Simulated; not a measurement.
**CH₄AlBrSe: trial inputs and their diagnosis**

3 inputs were typed for CH₄AlBrSe. Each is run as it stands; the log then has to tell whether the result can be used.

The runs use an electronic-structure code, Gaussian basis; the settings change from run to run.

### Step 1. The relaxed structure

The structure was relaxed beforehand with PBE0-D4 in a triple-zeta def2 set.

SMILES `C[Se][AlH][Br]`, 8 atoms, charge 0, spin multiplicity 1.

Atoms are counted from 1 here; the program's logs count them from 0.

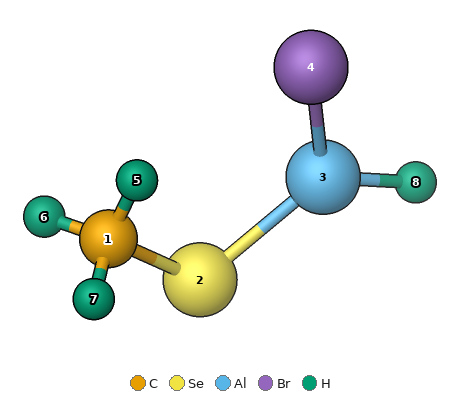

The structure; carbon amber, selenium yellow, aluminium blue, bromine purple, hydrogen teal; atoms are numbered from 1 in the order of the file.

Coordinates:

```tsv
atom	x (Å)	y (Å)	z (Å)
C1	0.3147	1.4269	-0.1700
Se2	-0.5625	0.4126	1.2630
Al3	-0.4762	-1.7228	0.4351
Br4	0.4816	-2.0994	-1.5786
H5	0.6291	0.7637	-0.9722
H6	-0.3985	2.1572	-0.5452
H7	1.1777	1.9299	0.2603
H8	-1.0739	-2.9253	1.2517
```

### Step 2. Try 1

Input file in.yaml:

```yaml
crystal:
  periodic: [false, false, false]
  atoms:
    - {symbol: C, position_ang: [0.314738, 1.426939, -0.169981]}
    - {symbol: Se, position_ang: [-0.562538, 0.412552, 1.262978]}
    - {symbol: Al, position_ang: [-0.476190, -1.722794, 0.435146]}
    - {symbol: Br, position_ang: [0.481613, -2.099378, -1.578590]}
    - {symbol: H, position_ang: [0.629125, 0.763693, -0.972190]}
    - {symbol: H, position_ang: [-0.398482, 2.157237, -0.545178]}
    - {symbol: H, position_ang: [1.177697, 1.929917, 0.260341]}
    - {symbol: H, position_ang: [-1.073861, -2.925266, 1.251675]}
basis:
  gaussian: {orbitals: STO-3G}
total_charge: 3
magnetization: {spin_polarized: true, initial_magnetization: 1}
hamiltonian: {xc: {name: LC-wPBE}}
scf: {lower_state_search: light}
output: {forces: true}
```

Started as:

```bash
dft run in.yaml --threads 4 --pin off --events-out ev --progress --plain --max-ram 10444MiB
```

The log of the run, cut to the lines that bear on the results:

```text
Functional definition: LC-wPBE
  name "LC-wPBE"
  cite "Vydrov & Scuseria, J. Chem. Phys. 125, 234109 (2006) doi:10.1063/1.2409292"
  cite "Heyd & Scuseria, J. Chem. Phys. 120, 7274 (2004) doi:10.1063/1.1668634"
  cite "Ernzerhof & Perdew, J. Chem. Phys. 109, 3313 (1998) doi:10.1063/1.476928"
  cite "Perdew, Burke & Ernzerhof, Phys. Rev. Lett. 77, 3865 (1996) doi:10.1103/PhysRevLett.77.3865"
  parent pbe
[...]
576 factors; integrals over basis functions are off by at most 2.7e-5 eV
218 factors; integrals over basis functions are off by at most 2.9e-6 eV
[...]
mean field -141449.68585310 eV, -5198.1800770606 hartree, gradient 4.9e-8 eV, S^2 1.747392; 7 other end points of the search recorded, 0 dependent functions left out
[...]
reference -141449.68585310 eV, -5198.1800770608 hartree; 45, 44 occupied and 9, 10 virtual orbitals, 576 factors
Total energy: -141449.68585310 eV, -5198.1800770608 hartree
Atom 0 at     0.314738     1.426939    -0.169981 Å, force    -0.525595    -0.039119     1.029011 eV/Å
Atom 1 at    -0.562538     0.412552     1.262978 Å, force     0.243195     3.655064     0.639178 eV/Å
Atom 2 at    -0.476190    -1.722794     0.435146 Å, force    -1.035437    -5.075607     0.492794 eV/Å
Atom 3 at     0.481613    -2.099378    -1.578590 Å, force     0.718161    -0.429973    -1.556568 eV/Å
Atom 4 at     0.629125     0.763693    -0.972190 Å, force     0.175736    -0.636085    -0.503349 eV/Å
Atom 5 at    -0.398482     2.157237    -0.545178 Å, force    -0.729173     0.998249    -0.385927 eV/Å
Atom 6 at     1.177697     1.929917     0.260341 Å, force     0.946080     0.757137     0.458868 eV/Å
Atom 7 at    -1.073861    -2.925266     1.251675 Å, force     0.207032     0.770335    -0.174008 eV/Å
Dipole moment:    -0.344835     0.413065     0.808042 e Å
```

Wall time 9.5 s (4 threads of Arm Neoverse V2, shared host).

What is wrong: The run converged, but a converged run isn't a right one. The charge is far from anything that the molecule holds. The typed spin has to follow the charge. It asks for charge +3; the species has 0. Its energy belongs to another ion. Fix: type the charge that the molecule really has.

### Step 3. Try 2

Input file in.yaml:

```yaml
crystal:
  periodic: [false, false, false]
  atoms:
    - {symbol: C, position_ang: [0.594769, 2.696525, -0.321217]}
    - {symbol: Se, position_ang: [-1.063044, 0.779610, 2.386683]}
    - {symbol: Al, position_ang: [-0.899869, -3.255611, 0.822306]}
    - {symbol: Br, position_ang: [0.910117, -3.967250, -2.983104]}
    - {symbol: H, position_ang: [1.188874, 1.443170, -1.837174]}
    - {symbol: H, position_ang: [-0.753023, 4.076589, -1.030237]}
    - {symbol: H, position_ang: [2.225525, 3.647016, 0.491974]}
    - {symbol: H, position_ang: [-2.029304, -5.527955, 2.365323]}
basis:
  gaussian: {orbitals: def2-TZVP, final_grid: {core_spheres: 20, valence_spheres: 16, degree: 47}}
magnetization: {spin_polarized: true, initial_magnetization: 2}
hamiltonian: {xc: {name: B2GP-PLYP}}
```

The command is unchanged.

The log of the run:

```text
Functional definition: B2GP-PLYP
  name "B2GP-PLYP"
  cite "Karton, Tarnopolsky, Lamère, Schatz & Martin, J. Phys. Chem. A 112, 12868 (2008) doi:10.1021/jp801805p"
  cite "Becke, Phys. Rev. A 38, 3098 (1988) doi:10.1103/PhysRevA.38.3098"
  cite "Lee, Yang & Parr, Phys. Rev. B 37, 785 (1988) doi:10.1103/PhysRevB.37.785"
  parameter a = 0.65
  parameter c = 0.36
  exchange = (1 - a)*b88_x + a*exact_x
  correlation = (1 - c)*lyp_c + c*(mp2_os + mp2_ss)
1252 factors; integrals over basis functions are off by at most 1.5e-3 eV
mean field evaluation 1: about -143022.3813 eV, gradient 1.8e1 eV
mean field evaluation 2: about -143022.4083 eV, gradient 1.8e1 eV
mean field evaluation 4: about -143016.3979 eV, gradient 3.0e1 eV
mean field evaluation 8: about -143034.8631 eV, gradient 4.3e0 eV
mean field evaluation 16: about -143035.1005 eV, gradient 8.2e-1 eV
mean field evaluation 32: about -143022.9016 eV, gradient 2.3e1 eV
mean field evaluation 64: about -143035.1355 eV, gradient 1.6e-1 eV
mean field evaluation 96: about -143035.0655 eV, gradient 6.8e-2 eV
mean field evaluation 128: about -143032.2769 eV, gradient 9.0e0 eV
mean field evaluation 160: about -143035.0859 eV, gradient 1.8e-1 eV
mean field evaluation 192: about -143035.0243 eV, gradient 3.4e-1 eV
Error: SIGTERM received: run cancelled behind 205 evaluations of the mean field
```

It took 91 s on 4 threads of Arm Neoverse V2, shared host.

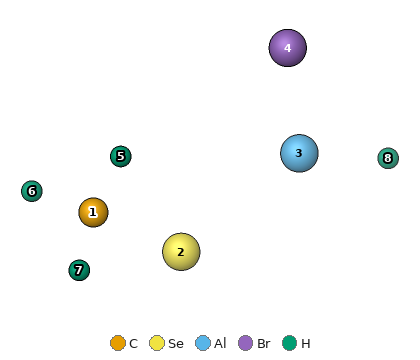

The geometry of this input.

What is wrong: The run hit its time limit. The coordinates are in bohr but typed as ångström. The shortest distance is 2.05 Å (C1–H5), against 1.09 Å in the relaxed molecule. It also asks for charge 0 and multiplicity 3, another species or state than the molecule above. To mend it, take the coordinates from the file in ångström, and set charge and spin to those of the species named.

### Step 4. Try 3

Input file in.yaml:

```yaml
crystal:
  periodic: [false, false, false]
  atoms:
    - {symbol: C, position_ang: [0.270585, 1.390628, -0.113891]}
    - {symbol: Se, position_ang: [-0.457005, 0.512650, 1.165337]}
    - {symbol: Al, position_ang: [-0.793434, -1.703637, 0.544362]}
    - {symbol: Br, position_ang: [0.479020, -2.230484, -1.765682]}
    - {symbol: H, position_ang: [0.585195, 0.779090, -0.852367]}
    - {symbol: H, position_ang: [-0.625706, 1.932457, -0.564256]}
    - {symbol: H, position_ang: [0.907206, 1.939371, 0.086192]}
    - {symbol: H, position_ang: [-0.973366, -3.003351, 1.018631]}
basis:
  gaussian: {orbitals: x2c-TZVPPall, point_charges: [{charge: 1.00, position_ang: [3.814, 0.423, -0.600]}]}
magnetization: {spin_polarized: true, initial_magnetization: 10}
hamiltonian: {xc: {name: PBE0}, dispersion: d4}
output: {forces: true}
```

Launched as before.

The log of the run, cut to the lines that bear on the results:

```text
Functional definition: PBE0
  name "PBE0"
  cite "Adamo & Barone, J. Chem. Phys. 110, 6158 (1999) doi:10.1063/1.478522"
  cite "Perdew, Burke & Ernzerhof, Phys. Rev. Lett. 77, 3865 (1996) doi:10.1103/PhysRevLett.77.3865"
  parent pbe
[...]
1536 factors; their error is unknown
[...]
mean field -144702.20959606 eV, -5317.7081199748 hartree, gradient 1.6e-5 eV, S^2 30.005166; 7 other end points of the search recorded, 0 dependent functions left out
[...]
reference -144702.20963048 eV, -5317.7081212395 hartree; 51, 41 occupied and 174, 184 virtual orbitals, 1536 factors
Total energy: -144702.38585851 eV, -5317.7145975004 hartree
Relativity: scalar
Atom 0 at     0.270585     1.390628    -0.113891 Å, force   -10.306744    -2.962287    -4.902037 eV/Å
Atom 1 at    -0.457005     0.512650     1.165337 Å, force    -1.649516     0.259887     4.719100 eV/Å
Atom 2 at    -0.793434    -1.703637     0.544362 Å, force    -0.451077     2.515011    -1.806355 eV/Å
Atom 3 at     0.479020    -2.230484    -1.765682 Å, force     0.700633    -0.168038    -1.707251 eV/Å
Atom 4 at     0.585195     0.779090    -0.852367 Å, force     2.194482    -3.127542    -2.576810 eV/Å
Atom 5 at    -0.625706     1.932457    -0.564256 Å, force     0.327493     0.026408     0.147186 eV/Å
Atom 6 at     0.907206     1.939371     0.086192 Å, force    11.199218    10.029474     3.325779 eV/Å
Atom 7 at    -0.973366    -3.003351     1.018631 Å, force    -1.197726    -6.716490     2.774218 eV/Å
Dipole moment:    -0.451963    -0.437736    -0.319846 e Å
```

It took 32 s on 4 threads of Arm Neoverse V2, shared host; peak memory 1.6 GiB.

Diagnosis: It ended without an error, which proves nothing about the input. The spin is set far too high for this molecule. Its coordinates are also moved off the relaxed structure (shortest distance 0.86 Å, against 1.09 Å), and have to be restored too. It asks for 10 unpaired electrons; the ground state has 0. Its energy belongs to an excited spin state, not the ground state. Fix: set initial_magnetization back to that of the ground state, and remove the point charge.

### Step 5. Summary

```tsv
try	level	ended	cause	time
1	LC-wPBE/STO-3G	converged	the charge is far from anything that the molecule holds	9.5 s
2	B2GP-PLYP/def2-TZVP	timeout	the coordinates are in bohr but typed as ångström	91 s
3	PBE0/x2c-TZVPPall	converged	the spin is set far too high for this molecule	32 s
```

**Reading.** 2 converged, 1 timeout. The dangerous case is the input that converges on a wrong geometry, charge, spin, basis or grid: often only a look at the input shows it.
